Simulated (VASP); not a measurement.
**BaO: NMR shieldings**

Aim: NMR shielding tensors and field gradients of BaO. The cell has space group P6_3/mmc, a computed entry that need not be the common form of this compound. The start is a computed cell from the Materials Project.

Main program and level: VASP 6.6.1; LDA; plane waves and PAW (Ba_sv_GW, O), in the first sound run; inputs show where later runs differ.

**1. Starting point**

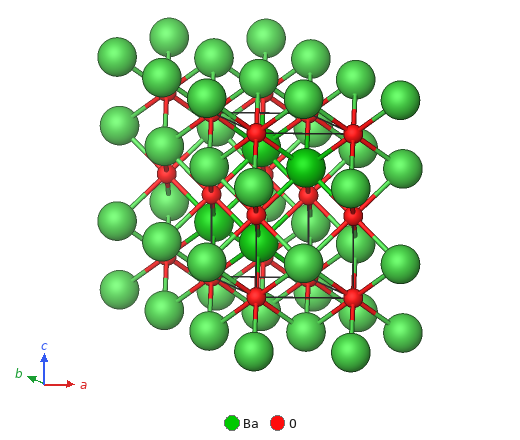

The cell as given, from a free direction (barium green, oxygen red). 1×2×1 cells are drawn. Some periodic images of atoms are drawn too.

**2. Ground state**

Linear response needs an insulator, so the gap is checked first.

INCAR reads:

```
SYSTEM = BaO
PREC = Accurate
ENCUT = 520
EDIFF = 1E-07
NELM = 100
ISMEAR = 0
SIGMA = 0.01
LREAL = .FALSE.
ALGO = Normal
GGA = CA
NBANDS = 22
LORBIT = 11
LWAVE = .FALSE.
LCHARG = .FALSE.
KPAR = 4
```

POSCAR reads:

```
BaO
1.0
    3.8186334614      0.0000000000      0.0000000000
   -1.9093167307      3.3070335853      0.0000000000
    0.0000000000      0.0000000000      6.6541991900
Ba O
2 2
Direct
    0.6666666667      0.3333333333      0.7500000000
    0.3333333333      0.6666666667      0.2500000000
    0.0000000000      0.0000000000      0.0000000000
    0.0000000000      0.0000000000      0.5000000000
```

KPOINTS reads:

```
Automatic mesh
0
Gamma
6 6 3
0 0 0
```

Potentials, in the order of the species: Ba_sv_GW and O (PBE family, release 64).

Launch:

```bash
$ mpirun -np 4 vasp_std
```

What it wrote:

```text
[banner, memory and clock lines left out]
running    4 mpi-ranks, on    1 nodes
 distrk:  each k-point on    1 cores,    4 groups
 distr:  one band on    1 cores,    1 groups

 POSCAR found type information on POSCAR BaO
 POSCAR found :  2 types and       4 ions
|                                                                             |
|               ----> ADVICE to this user running VASP <----                  |
|                                                                             |
|     You enforced a specific xc type in the INCAR file but a different       |
|     [... a line on the potential file left out ...]
|     I HOPE YOU KNOW WHAT YOU ARE DOING!                                     |
|                                                                             |

 LDA part: xc-table for (Slater(with rela. corr.)+CA(PZ))
 , standard interpolation
 POSCAR, INCAR and KPOINTS ok, starting setup
 FFT: planning ... GRIDC
 FFT: planning ... GRID_SOFT
 FFT: planning ... GRID
 WAVECAR not read
 entering main loop
       N       E                     dE             d eps       ncg     rms          rms(c)
DAV:   1     0.384175584856E+03    0.38418E+03   -0.12220E+04   616   0.142E+03
DAV:   2     0.171362390967E+02   -0.36704E+03   -0.35773E+03   936   0.496E+02
DAV:   3    -0.329997226457E+02   -0.50136E+02   -0.47260E+02  1112   0.199E+02
DAV:   4    -0.354501150264E+02   -0.24504E+01   -0.24391E+01  1008   0.563E+01
DAV:   5    -0.354884811358E+02   -0.38366E-01   -0.38326E-01  1016   0.884E+00    0.129E+01
DAV:   6    -0.294721155573E+02    0.60164E+01   -0.30078E+01   778   0.323E+01    0.646E+00
DAV:   7    -0.294715010989E+02    0.61446E-03   -0.61091E+00   932   0.185E+01    0.482E+00
DAV:   8    -0.293808672629E+02    0.90634E-01   -0.15792E-01   748   0.262E+00    0.280E+00
DAV:   9    -0.293159545767E+02    0.64913E-01   -0.16574E-01   824   0.314E+00    0.364E-01
DAV:  10    -0.293146619520E+02    0.12926E-02   -0.14583E-02   876   0.830E-01    0.139E-01
DAV:  11    -0.293148185284E+02   -0.15658E-03   -0.22774E-03   872   0.351E-01    0.859E-02
DAV:  12    -0.293147530042E+02    0.65524E-04   -0.22787E-04   844   0.118E-01    0.829E-03
DAV:  13    -0.293147576539E+02   -0.46497E-05   -0.48122E-05  1016   0.483E-02    0.189E-02
DAV:  14    -0.293147566465E+02    0.10074E-05   -0.15394E-05   892   0.242E-02    0.442E-03
DAV:  15    -0.293147564067E+02    0.23981E-06   -0.31679E-06   860   0.123E-02    0.172E-03
DAV:  16    -0.293147563791E+02    0.27565E-07   -0.19417E-07   648   0.335E-03
   1 F= -.29314756E+02 E0= -.29314756E+02  d E =-.685786E-20
```

Wall time 4.6 s (4 MPI ranks of Intel Xeon 6975P-C (Granite Rapids), shared host); peak memory 0.68 GiB.

Lines that name or quote the potential files are left out of all logs, and their timing lines are given in words.

From OUTCAR (step 2):

```text
ion  position               nearest neighbor table
   1  0.667  0.333  0.750-
   2  0.333  0.667  0.250-
   3  0.000  0.000  0.000-
   4  0.000  0.000  0.500-

  LATTYP: Found a hexagonal cell.
 ALAT       =     3.8186334614
 C/A-ratio  =     1.7425603314

 Subroutine GETGRP returns: Found 24 space group operations
 (whereof 12 operations were pure point group operations)

The static configuration has the point symmetry D_3d.
 The point group associated with its full space group is D_6h.

 Found     14 irreducible k-points:

   k-points           NKPTS =     14   k-points in BZ     NKDIM =     14   number of bands    NBANDS=     22

   dimension x,y,z NGX =    28 NGY =   28 NGZ =   50
   dimension x,y,z NGXF=    56 NGYF=   56 NGZF=  100

   ENCUT  =  520.0 eV  38.22 Ry    6.18 a.u.   7.10  7.10 12.37*2*pi/ulx,y,z

   NELECT =      32.0000    total number of electrons

 k-points in reciprocal lattice and weights: Automatic mesh
   0.00000000  0.00000000  0.00000000       0.009
   0.16666667  0.00000000  0.00000000       0.056
   0.33333333  0.00000000  0.00000000       0.056
   0.50000000 -0.00000000  0.00000000       0.028
   0.16666667  0.16666667  0.00000000       0.056
   0.33333333  0.16666667  0.00000000       0.111
   0.33333333  0.33333333  0.00000000       0.019
   0.00000000  0.00000000  0.33333333       0.019
   0.16666667  0.00000000  0.33333333       0.111
[...]
0.33333333  0.16666667  0.33333333       0.222
   0.33333333  0.33333333  0.33333333       0.037

 average (electrostatic) potential at core
       1 -79.8341       2 -79.8341       3 -68.1993       4 -68.1993

 E-fermi :   4.1372

 k-point     1 :       0.0000    0.0000    0.0000
  band No.  band energies     occupation
    ...
     12       3.1304      2.00000
     13       3.1304      2.00000
     14       3.2054      2.00000
     15       3.2054      2.00000
     16       4.0767      2.00000
     17       7.0435      0.00000
     18       7.7728      0.00000
     19       8.2006      0.00000
     20       9.2618      0.00000
     21       9.2618      0.00000
    ...

 k-point     2 :       0.1667    0.0000    0.0000
  band No.  band energies     occupation
    ...
     12       2.8968      2.00000
     13       3.0619      2.00000
     14       3.2407      2.00000
     15       3.3265      2.00000
     16       3.9211      2.00000
     17       7.1154      0.00000
     18       8.0450      0.00000
     19       8.6887      0.00000
     20       9.8957      0.00000
     21      10.3446      0.00000
    ...

 k-point     3 :       0.3333    0.0000    0.0000
  band No.  band energies     occupation
    ...
     12       2.8027      2.00000
     13       3.0890      2.00000
     14       3.2409      2.00000
     15       3.6789      2.00000
     16       3.9472      2.00000
     17       6.7201      0.00000
     18       8.7510      0.00000
     19       9.4012      0.00000
     20      10.0434      0.00000
     21      11.1241      0.00000
    ...

  Total       -3.1287752     -3.1287752     -3.3368948     -0.0000000     -0.0000000      0.0000000
  in kB      -59.6544119    -59.6544119    -63.6224977     -0.0000000     -0.0000000      0.0000000
  external PRESSURE =     -60.9771072 kB  Pullay stress =       0.0000000 kB

  energy-cutoff  :      520.00
  volume of cell :       84.03
      direct lattice vectors                 reciprocal lattice vectors
     3.818633461  0.000000000  0.000000000     0.261873786  0.151192901  0.000000000
    -1.909316731  3.307033585  0.000000000     0.000000000  0.302385801  0.000000000
     0.000000000  0.000000000  6.654199190     0.000000000  0.000000000  0.150281044

 POSITION                                       TOTAL-FORCE (eV/Angst)
 -----------------------------------------------------------------------------------
      1.90932      1.10234      4.99065        -0.000000      0.000000      0.000000
     -0.00000      2.20469      1.66355         0.000000      0.000000      0.000000
      0.00000      0.00000      0.00000        -0.000000      0.000000      0.000000
      0.00000      0.00000      3.32710         0.000000      0.000000      0.000000
 -----------------------------------------------------------------------------------
    total drift:                               -0.000000      0.000000     -0.000000

  FREE ENERGIE OF THE ION-ELECTRON SYSTEM (eV)
  ---------------------------------------------------
  free  energy   TOTEN  =       -29.3147563791 eV

  energy  without entropy=      -29.3147563791  energy(sigma->0) =      -29.31475638

 total charge
# of ion       s       p       d       f       tot
--------------------------------------------------
    1        1.881   4.481   0.143   0.023   6.528
    2        1.881   4.481   0.143   0.023   6.528
    3        1.546   3.348   0.000   0.000   4.893
    4        1.546   3.348   0.000   0.000   4.893
--------------------------------------------------
tot          6.853  15.658   0.287   0.045  22.843

[... 3 further parts left out ...]
```

The gap is read on the k-mesh alone, so it is an upper bound where the band edges lie off the mesh. The PAW data sets were made with PBE, though LDA sets exist; this is a small mismatch.

A gap read on the k-mesh alone can miss the band edges.

This step gave:

| Item | Value |
| --- | --- |
| free energy (TOTEN) | -29.31 eV |
| Fermi energy | 4.137 eV |
| pressure | -6.098 GPa |
| gap on the k-mesh | 2.386 eV |
| least direct gap on the k-mesh | 2.425 eV |

The cell has a gap of 2.39 eV on this mesh and a pressure of -6.1 GPa, which holds the misfit of the given cell and coordinates with this functional, and any error of cutoff, mesh and data sets. Spin-orbit coupling is left out, which can shift or reorder these edges.

(Continued in part 2 of 3.)

[Lines on the potential files, build, host, timing and source positions are cut from VASP's logs without a mark.]

[Logs are printed without paths, hosts, clocks, repeated set-up lines and the standing remarks that a program may print on its own settings, such as how far it seeks lower states.]

[Hosts, paths, dates, database ids (printed as entryN), source tags and the programs' standing remarks are cut or masked in the printed files.]
